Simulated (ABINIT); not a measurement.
# PbSe (Clausthalite): a self-consistent loop beyond G0W0, cycle by cycle, part 3 of 3

Wanted: G0W0 and self-consistent gaps of PbSe (Clausthalite), with the cost of the cycles.

ABINIT 10.8.3; LDA and many-body steps on it, plane waves. Known limits of the many-body steps: not at the basis limit; model gap, bands may invert with spin-orbit coupling; screening runs away on this mesh; no spin-orbit coupling; coarse k mesh.

So far. Step 11 (QSGW, cycle 3): Against the cycle before, the gap moves by −0.111 eV.

**14. QSGW, cycle 4**

This step: QSGW on LDA, plane waves, norm-conserving pseudopotentials.

run.abi

```
acell 3*1.0 Angstrom
rprim 
  -0.000000000000 3.060650000000 3.060650000000
  3.060650000000 -0.000000000000 3.060650000000
  3.060650000000 3.060650000000 -0.000000000000
ntypat 2
znucl 82 34
natom 2
typat 1 2
xred 
  0.000000000000 0.000000000000 0.000000000000
  0.500000000000 0.500000000000 0.500000000000
pp_dirpath "pseudos"
pseudos "Pb.upf, Se.upf"
ecut 48
ngkpt 4 4 4
nshiftk 1
shiftk 0 0 0
kptopt 1
chksymbreak 0
istwfk *1
occopt 1
irdwfk 1
optdriver 4
nband 46
gwcalctyp 28
ecutsigx 48
symsigma 0
nkptgw 8
kptgw 
  0.0000000000 0.0000000000 0.0000000000
  0.2500000000 0.0000000000 0.0000000000
  0.5000000000 0.0000000000 0.0000000000
  0.2500000000 0.2500000000 0.0000000000
  0.5000000000 0.2500000000 0.0000000000
  -0.2500000000 0.2500000000 0.0000000000
  0.5000000000 0.5000000000 0.0000000000
  -0.2500000000 0.5000000000 0.2500000000
bdgw 
  20 36
  20 36
  20 36
  20 36
  20 36
  20 36
  20 36
  20 36
ecuteps 3.2
irdscr 1
ppmodel 1
irdqps 1
rhoqpmix 0.3
indata_prefix "in"
outdata_prefix "out"
tmpdata_prefix "tmp"
```

Launch:

```console
OMP_NUM_THREADS=1 mpirun -n 8 abinit run.abi > log
```

Numbers of over 12 decimals in the logs are rounded to 6 here.

The log of the run:

```text
.Version 10.8.3 of ABINIT. v10.8.2 released Aug 2026.

 Symmetries : space group Fm -3 m (#225); Bravais cF (face-center cubic)
[... echo of the input left out ...]
== DATASET  1 ==================================================================
-   mpi_nproc: 8, omp_nthreads: 1 (-1 if OMP is not activated)

--- !DatasetInfo
iteration_state: {dtset: 1, }
dimensions: {natom: 2, nkpt: 8, mband: 46, nsppol: 1, nspinor: 1, nspden: 1, mpw: 6183, }
cutoff_energies: {ecut:  48.0, pawecutdg:  -1.0, }
[...]
.  kptgw no:  3; Maximum DeltaE = (  -0.135  -0.081) for band index:  1
[...]
.  kptgw no:  7; Maximum DeltaE = (  -0.060  -0.000) for band index:  5
.  kptgw no:  8; Maximum DeltaE = (  -0.024  -0.000) for band index:  4

== END DATASET(S) ==============================================================
================================================================================

 -outvars: echo values of variables after computation  --------
           etotal      0.0000000000E+00
            nband          46
             nkpt           8
          spgroup         225
 [... the other variables as echoed above ...]

 Calculation completed.
```

Elapsed: 5.1 min, on 8 MPI ranks of Arm Neoverse N1, shared host; peak memory 4.9 GiB.

Numbers from this step:

* quasiparticle gap on the mesh: 0.05100 eV
* gap of the density functional on the mesh: 0.1888 eV
* k of the valence top: 0.5, 0, 0
* k of the conduction bottom: 0.5, 0, 0
* least direct quasiparticle gap on the computed points: 0.05100 eV

Against the cycle before, the gap moves by −0.070 eV.

**15. Screening, 4×4×4 mesh, 46 bands, screening to 87.1 eV**

This step: RPA screening on LDA, plane waves, norm-conserving pseudopotentials.

run.abi

```
acell 3*1.0 Angstrom
rprim 
  -0.000000000000 3.060650000000 3.060650000000
  3.060650000000 -0.000000000000 3.060650000000
  3.060650000000 3.060650000000 -0.000000000000
ntypat 2
znucl 82 34
natom 2
typat 1 2
xred 
  0.000000000000 0.000000000000 0.000000000000
  0.500000000000 0.500000000000 0.500000000000
pp_dirpath "pseudos"
pseudos "Pb.upf, Se.upf"
ecut 48
ngkpt 4 4 4
nshiftk 1
shiftk 0 0 0
kptopt 1
chksymbreak 0
istwfk *1
occopt 1
irdwfk 1
optdriver 3
nband 46
ecuteps 3.2
inclvkb 2
awtr 1
symchi 1
gwcalctyp 28
mbpt_sciss 0.346 eV
nqptdm 1
qptdm 
  0 0 0
indata_prefix "in"
outdata_prefix "out"
tmpdata_prefix "tmp"
```

The log of the run:

```text
.Version 10.8.3 of ABINIT. v10.8.2 released Aug 2026.

 Symmetries : space group Fm -3 m (#225); Bravais cF (face-center cubic)
[... echo of the input left out ...]
== DATASET  1 ==================================================================
-   mpi_nproc: 8, omp_nthreads: 1 (-1 if OMP is not activated)

--- !DatasetInfo
iteration_state: {dtset: 1, }
dimensions: {natom: 2, nkpt: 8, mband: 46, nsppol: 1, nspinor: 1, nspden: 1, mpw: 6183, }
cutoff_energies: {ecut:  48.0, pawecutdg:  -1.0, }
[...]
[... chi0 elements left out ...]
 For q-point:  0.000010 0.000020 0.000030
  dielectric constant = 137.8930
  dielectric constant without local fields = 146.5383

  Average fulfillment of the sum rule on Im[epsilon] for q-point    1 :     21.34  [%]
[... wings left out ...]
== END DATASET(S) ==============================================================
================================================================================

 -outvars: echo values of variables after computation  --------
           etotal      0.0000000000E+00
            nband          46
             nkpt           8
          spgroup         225
 [... the other variables as echoed above ...]

 Calculation completed.
```

Elapsed: 7.4 s, on 8 MPI ranks; peak memory 1.5 GiB; 58 s of CPU time.

Numbers from this step:

```
ε∞ with local fields, on this mesh, along the program's q direction : 137.9
the same without local fields                                       : 146.5
plasma frequency                                                    : 33.26 eV
plane waves in the screening matrix                                 : 113
```

This screening uses the functional's bands under a rigid shift, the mean opening of the cycle before.

**16. Screening, 4×4×4 mesh, 46 bands, screening to 87.1 eV**

This step: RPA screening on LDA from quasiparticle energies and orbitals, plane waves, norm-conserving pseudopotentials.

Edit run.abi of step 15 so:

```diff
@@ -29,7 +29,13 @@
 symchi 1
+irdqps 1
 gwcalctyp 28
-mbpt_sciss 0.346 eV
-nqptdm 1
+nqptdm 7
 qptdm 
-  0 0 0
+  0.2500000000 0.0000000000 0.0000000000
+  0.5000000000 0.0000000000 0.0000000000
+  0.2500000000 0.2500000000 0.0000000000
+  0.5000000000 0.2500000000 0.0000000000
+  -0.2500000000 0.2500000000 0.0000000000
+  0.5000000000 0.5000000000 0.0000000000
+  -0.2500000000 0.5000000000 0.2500000000
 indata_prefix "in"
```

mrgscr.stdin

```
2
merged
q0_SCR
out_SCR
1
```

Launch:

```console
OMP_NUM_THREADS=1 mpirun -n 8 abinit run.abi > log; mrgscr < mrgscr.stdin
```

The log of the run:

```text
.Version 10.8.3 of ABINIT. v10.8.2 released Aug 2026.

 Symmetries : space group Fm -3 m (#225); Bravais cF (face-center cubic)
[... echo of the input left out ...]
== DATASET  1 ==================================================================
-   mpi_nproc: 8, omp_nthreads: 1 (-1 if OMP is not activated)

--- !DatasetInfo
iteration_state: {dtset: 1, }
dimensions: {natom: 2, nkpt: 8, mband: 46, nsppol: 1, nspinor: 1, nspden: 1, mpw: 6183, }
cutoff_energies: {ecut:  48.0, pawecutdg:  -1.0, }
[...]
q-point number  1        q = ( 0.250000, 0.000000, 0.000000) [r.l.u.]
--------------------------------------------------------------------------------
[... chi0 elements left out ...]
  Average fulfillment of the sum rule on Im[epsilon] for q-point    2 :     35.52  [%]

--------------------------------------------------------------------------------
  q-point number  2        q = ( 0.500000, 0.000000, 0.000000) [r.l.u.]
--------------------------------------------------------------------------------
[... chi0 elements left out ...]
  Average fulfillment of the sum rule on Im[epsilon] for q-point    3 :     30.19  [%]

 [... 5 further q-points ...]
```

It took 18 s on 8 MPI ranks; peak memory 1.7 GiB; 2.4 min of CPU time.

Numbers from this step:

| Quantity | Value |
| --- | --- |
| plasma frequency | 33.26 eV |
| plane waves in the screening matrix | 113 |

This screening reads the quasiparticle levels of the cycle before.

**17. QSGW, cycle 5**

This step: QSGW on LDA, plane waves, norm-conserving pseudopotentials.

Edit run.abi of step 16 so:

```diff
@@ -23,12 +23,10 @@
 irdwfk 1
-optdriver 3
+optdriver 4
 nband 46
-ecuteps 3.2
-inclvkb 2
-awtr 1
-symchi 1
-irdqps 1
 gwcalctyp 28
-nqptdm 7
-qptdm 
+ecutsigx 48
+symsigma 0
+nkptgw 8
+kptgw 
+  0.0000000000 0.0000000000 0.0000000000
   0.2500000000 0.0000000000 0.0000000000
@@ -40,2 +38,16 @@
   -0.2500000000 0.5000000000 0.2500000000
+bdgw 
+  20 36
+  20 36
+  20 36
+  20 36
+  20 36
+  20 36
+  20 36
+  20 36
+ecuteps 3.2
+irdscr 1
+ppmodel 1
+irdqps 1
+rhoqpmix 0.3
 indata_prefix "in"
```

Launch:

```console
OMP_NUM_THREADS=1 mpirun -n 8 abinit run.abi > log
```

The log of the run:

```text
.Version 10.8.3 of ABINIT. v10.8.2 released Aug 2026.

 Symmetries : space group Fm -3 m (#225); Bravais cF (face-center cubic)
[... echo of the input left out ...]
== DATASET  1 ==================================================================
-   mpi_nproc: 8, omp_nthreads: 1 (-1 if OMP is not activated)

--- !DatasetInfo
iteration_state: {dtset: 1, }
dimensions: {natom: 2, nkpt: 8, mband: 46, nsppol: 1, nspinor: 1, nspden: 1, mpw: 6183, }
cutoff_energies: {ecut:  48.0, pawecutdg:  -1.0, }
[...]
.  kptgw no:  3; Maximum DeltaE = (   0.012   0.000) for band index: 16
[...]
.  kptgw no:  7; Maximum DeltaE = (   0.021   0.004) for band index:  1
.  kptgw no:  8; Maximum DeltaE = (   0.005   0.001) for band index: 11

== END DATASET(S) ==============================================================
================================================================================

 -outvars: echo values of variables after computation  --------
           etotal      0.0000000000E+00
            nband          46
             nkpt           8
          spgroup         225
 [... the other variables as echoed above ...]

 Calculation completed.
```

Elapsed: 5.2 min, on 8 MPI ranks; peak memory 4.9 GiB; 42 min of CPU time.

This step gave:

| Item | Value |
| --- | --- |
| quasiparticle gap on the mesh | 0.01900 eV |
| gap of the density functional on the mesh | 0.1888 eV |
| k of the valence top | 0.5, 0, 0 |
| k of the conduction bottom | 0.5, 0, 0 |
| least direct quasiparticle gap on the computed points | 0.01900 eV |

Against the cycle before, the gap moves by −0.032 eV.

**18. Screening, 4×4×4 mesh, 46 bands, screening to 87.1 eV**

This step: RPA screening on LDA, plane waves, norm-conserving pseudopotentials.

run.abi

```
acell 3*1.0 Angstrom
rprim 
  -0.000000000000 3.060650000000 3.060650000000
  3.060650000000 -0.000000000000 3.060650000000
  3.060650000000 3.060650000000 -0.000000000000
ntypat 2
znucl 82 34
natom 2
typat 1 2
xred 
  0.000000000000 0.000000000000 0.000000000000
  0.500000000000 0.500000000000 0.500000000000
pp_dirpath "pseudos"
pseudos "Pb.upf, Se.upf"
ecut 48
ngkpt 4 4 4
nshiftk 1
shiftk 0 0 0
kptopt 1
chksymbreak 0
istwfk *1
occopt 1
irdwfk 1
optdriver 3
nband 46
ecuteps 3.2
inclvkb 2
awtr 1
symchi 1
gwcalctyp 28
mbpt_sciss 0.361 eV
nqptdm 1
qptdm 
  0 0 0
indata_prefix "in"
outdata_prefix "out"
tmpdata_prefix "tmp"
```

The log of the run:

```text
.Version 10.8.3 of ABINIT. v10.8.2 released Aug 2026.

 Symmetries : space group Fm -3 m (#225); Bravais cF (face-center cubic)
[... echo of the input left out ...]
== DATASET  1 ==================================================================
-   mpi_nproc: 8, omp_nthreads: 1 (-1 if OMP is not activated)

--- !DatasetInfo
iteration_state: {dtset: 1, }
dimensions: {natom: 2, nkpt: 8, mband: 46, nsppol: 1, nspinor: 1, nspden: 1, mpw: 6183, }
cutoff_energies: {ecut:  48.0, pawecutdg:  -1.0, }
[...]
[... chi0 elements left out ...]
 For q-point:  0.000010 0.000020 0.000030
  dielectric constant = 134.7772
  dielectric constant without local fields = 143.0647

  Average fulfillment of the sum rule on Im[epsilon] for q-point    1 :     21.35  [%]
[... wings left out ...]
== END DATASET(S) ==============================================================
================================================================================

 -outvars: echo values of variables after computation  --------
           etotal      0.0000000000E+00
            nband          46
             nkpt           8
          spgroup         225
 [... the other variables as echoed above ...]

 Calculation completed.
```

Elapsed: 7.5 s, on 8 MPI ranks; peak memory 1.5 GiB.

This step gave:

```
ε∞ with local fields, on this mesh, along the program's q direction : 134.8
the same without local fields                                       : 143.1
plasma frequency                                                    : 33.26 eV
plane waves in the screening matrix                                 : 113
```

This screening uses the functional's bands under a rigid shift, the mean opening of the cycle before.

**19. Screening, 4×4×4 mesh, 46 bands, screening to 87.1 eV**

This step: RPA screening on LDA from quasiparticle energies and orbitals, plane waves, norm-conserving pseudopotentials.

Edit run.abi of step 18 so:

```diff
@@ -29,7 +29,13 @@
 symchi 1
+irdqps 1
 gwcalctyp 28
-mbpt_sciss 0.361 eV
-nqptdm 1
+nqptdm 7
 qptdm 
-  0 0 0
+  0.2500000000 0.0000000000 0.0000000000
+  0.5000000000 0.0000000000 0.0000000000
+  0.2500000000 0.2500000000 0.0000000000
+  0.5000000000 0.2500000000 0.0000000000
+  -0.2500000000 0.2500000000 0.0000000000
+  0.5000000000 0.5000000000 0.0000000000
+  -0.2500000000 0.5000000000 0.2500000000
 indata_prefix "in"
```

mrgscr.stdin is that of step 16.

Launch:

```console
OMP_NUM_THREADS=1 mpirun -n 8 abinit run.abi > log; mrgscr < mrgscr.stdin
```

The log of the run:

```text
.Version 10.8.3 of ABINIT. v10.8.2 released Aug 2026.

 Symmetries : space group Fm -3 m (#225); Bravais cF (face-center cubic)
[... echo of the input left out ...]
== DATASET  1 ==================================================================
-   mpi_nproc: 8, omp_nthreads: 1 (-1 if OMP is not activated)

--- !DatasetInfo
iteration_state: {dtset: 1, }
dimensions: {natom: 2, nkpt: 8, mband: 46, nsppol: 1, nspinor: 1, nspden: 1, mpw: 6183, }
cutoff_energies: {ecut:  48.0, pawecutdg:  -1.0, }
[...]
q-point number  1        q = ( 0.250000, 0.000000, 0.000000) [r.l.u.]
--------------------------------------------------------------------------------
[... chi0 elements left out ...]
  Average fulfillment of the sum rule on Im[epsilon] for q-point    2 :     35.55  [%]

--------------------------------------------------------------------------------
  q-point number  2        q = ( 0.500000, 0.000000, 0.000000) [r.l.u.]
--------------------------------------------------------------------------------
[... chi0 elements left out ...]
  Average fulfillment of the sum rule on Im[epsilon] for q-point    3 :     30.21  [%]

 [... 5 further q-points ...]
```

Run time: 21 s. Hardware: 8 MPI ranks; peak memory 1.7 GiB; 2.8 min of CPU time.

This step gave:

| Property | Result |
| --- | --- |
| plasma frequency | 33.26 eV |
| plane waves in the screening matrix | 113 |

This screening reads the quasiparticle levels of the cycle before.

**20. QSGW, cycle 6**

This step: QSGW on LDA, plane waves, norm-conserving pseudopotentials.

Edit run.abi of step 19 so:

```diff
@@ -23,12 +23,10 @@
 irdwfk 1
-optdriver 3
+optdriver 4
 nband 46
-ecuteps 3.2
-inclvkb 2
-awtr 1
-symchi 1
-irdqps 1
 gwcalctyp 28
-nqptdm 7
-qptdm 
+ecutsigx 48
+symsigma 0
+nkptgw 8
+kptgw 
+  0.0000000000 0.0000000000 0.0000000000
   0.2500000000 0.0000000000 0.0000000000
@@ -40,2 +38,16 @@
   -0.2500000000 0.5000000000 0.2500000000
+bdgw 
+  20 36
+  20 36
+  20 36
+  20 36
+  20 36
+  20 36
+  20 36
+  20 36
+ecuteps 3.2
+irdscr 1
+ppmodel 1
+irdqps 1
+rhoqpmix 0.3
 indata_prefix "in"
```

Launch:

```console
OMP_NUM_THREADS=1 mpirun -n 8 abinit run.abi > log
```

The log of the run:

```text
.Version 10.8.3 of ABINIT. v10.8.2 released Aug 2026.

 Symmetries : space group Fm -3 m (#225); Bravais cF (face-center cubic)
[... echo of the input left out ...]
== DATASET  1 ==================================================================
-   mpi_nproc: 8, omp_nthreads: 1 (-1 if OMP is not activated)

--- !DatasetInfo
iteration_state: {dtset: 1, }
dimensions: {natom: 2, nkpt: 8, mband: 46, nsppol: 1, nspinor: 1, nspden: 1, mpw: 6183, }
cutoff_energies: {ecut:  48.0, pawecutdg:  -1.0, }
[...]
.  kptgw no:  3; Maximum DeltaE = (   0.001   0.001) for band index: 16
[...]
.  kptgw no:  7; Maximum DeltaE = (  -0.001   0.002) for band index:  1
.  kptgw no:  8; Maximum DeltaE = (   0.002  -0.000) for band index: 16

== END DATASET(S) ==============================================================
================================================================================

 -outvars: echo values of variables after computation  --------
           etotal      0.0000000000E+00
            nband          46
             nkpt           8
          spgroup         225
 [... the other variables as echoed above ...]

 Calculation completed.
```

Wall time 6 min (8 MPI ranks); peak memory 4.9 GiB.

This step gave:

- quasiparticle gap on the mesh: 0.01700 eV
- gap of the density functional on the mesh: 0.1888 eV
- k of the valence top: 0.5, 0, 0
- k of the conduction bottom: 0.5, 0, 0
- least direct quasiparticle gap on the computed points: 0.01700 eV

Against the cycle before, the gap moves by −0.002 eV.

**21. The runs together**

Times are wall times on 8 MPI ranks of Arm Neoverse N1, shared host, good to a factor of about two. A run's time includes the screening step that it read.

| run | mesh | bands | screening cutoff (eV) | DFT gap (eV) | gap on the mesh (eV) | direct (eV) | ε∞ used | time |
| --- | --- | --- | --- | --- | --- | --- | --- | --- |
| G0W0 | 4×4×4 | 46 | 87.1 | 0.189 | 0.036 | 0.036 | 325.28 | 32 s |
| QSGW, cycle 1 | 4×4×4 | 46 | 87.1 | 0.189 | 0.017 | 0.017 | 325.28 | 5.1 min |
| QSGW, cycle 2 | 4×4×4 | 46 | 87.1 | 0.189 | 0.232 | 0.232 | 136.63 | 5.5 min |
| QSGW, cycle 3 | 4×4×4 | 46 | 87.1 | 0.189 | 0.121 | 0.121 | 157.11 | 4.9 min |
| QSGW, cycle 4 | 4×4×4 | 46 | 87.1 | 0.189 | 0.051 | 0.051 | 146.56 | 5.6 min |
| QSGW, cycle 5 | 4×4×4 | 46 | 87.1 | 0.189 | 0.019 | 0.019 | 137.89 | 5.7 min |
| QSGW, cycle 6 | 4×4×4 | 46 | 87.1 | 0.189 | 0.017 | 0.017 | 134.78 | 6.5 min |

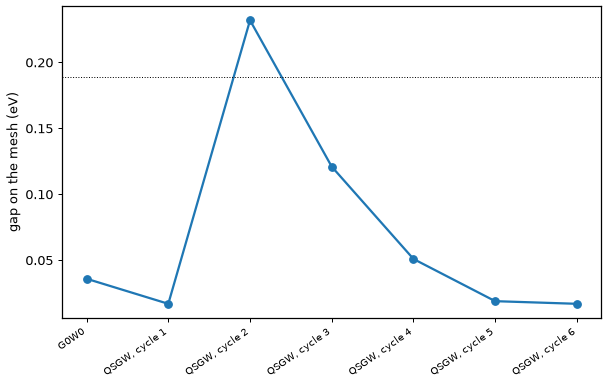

The gap through the cycles; the dotted line is the starting gap.

**22. Outcome**

| Quantity | Value |
| --- | --- |
| G0W0 | 0.036 eV |
| QSGW, cycle 1 | 0.017 eV |
| QSGW, cycle 2 | 0.232 eV |
| QSGW, cycle 3 | 0.121 eV |
| QSGW, cycle 4 | 0.051 eV |
| QSGW, cycle 5 | 0.019 eV |
| QSGW, cycle 6 | 0.017 eV |
| known limits | not at the basis limit; model gap, bands may invert with spin-orbit coupling; screening runs away on this mesh; no spin-orbit coupling; coarse k mesh |

**Reading.** Only the bands that the input lists are updated; the others, empty or deep, keep the functional's energies or take a rigid shift. QSGW ends at 0.02 eV, −0.02 eV from G0W0, after 6 cycles that took 33 min beside the first screening; the last moved the gap by 0.002 eV. Bands and cutoff are finite, so the gap is not at the basis limit. The miss can reach some tenths of an eV and take either sign; the mesh is an error of its own. The 4×4×4 mesh is coarse for this cell, which bears on the long-range parts of exchange and screening. Where an edge is built on 6p states of lead, bismuth or thallium, scalar-relativistic gaps usually stand too wide, by a few tenths to over one eV. With atoms this heavy and so narrow a gap, spin-orbit coupling can invert the bands. These scalar-relativistic gaps are then model values, not to be set against experiment, and a spin-orbit change taken from DFT can't simply be added. On this mesh the RPA ε∞ passes 90, more than nearly any semiconductor shows; a coarse mesh does this where one point with a narrow direct gap carries much weight. The screening is then too strong, and the G0W0 gap should not be taken as the material's. In the updated screening the q = 0 part is built from Kohn-Sham bands under a rigid shift, the other q from the quasiparticle levels.

[Paths, hosts, dates, memory and timing lines, banners, echoed tables and standing remarks are left out of the program output.]

[Logs are printed without paths, hosts, clocks, repeated set-up lines and the standing remarks that a program may print on its own settings, such as how far it seeks lower states.]

[Runs of the session that timed out or met a known fault of the program may be left out.]

[Hosts, paths, dates, database ids (printed as entryN), source tags and the programs' standing remarks are cut or masked in the printed files.]

[G0W0 gaps are taken among the corrected bands and points alone; a level outside them can change the order at an edge.]

[Where the unnamed code stands beside ABINIT at settings called matched, ABINIT's density can come from a denser mesh and the files from another edition; pairs whose starting gaps differed by over 0.03 eV were left out, so agreement reads better than it is.]
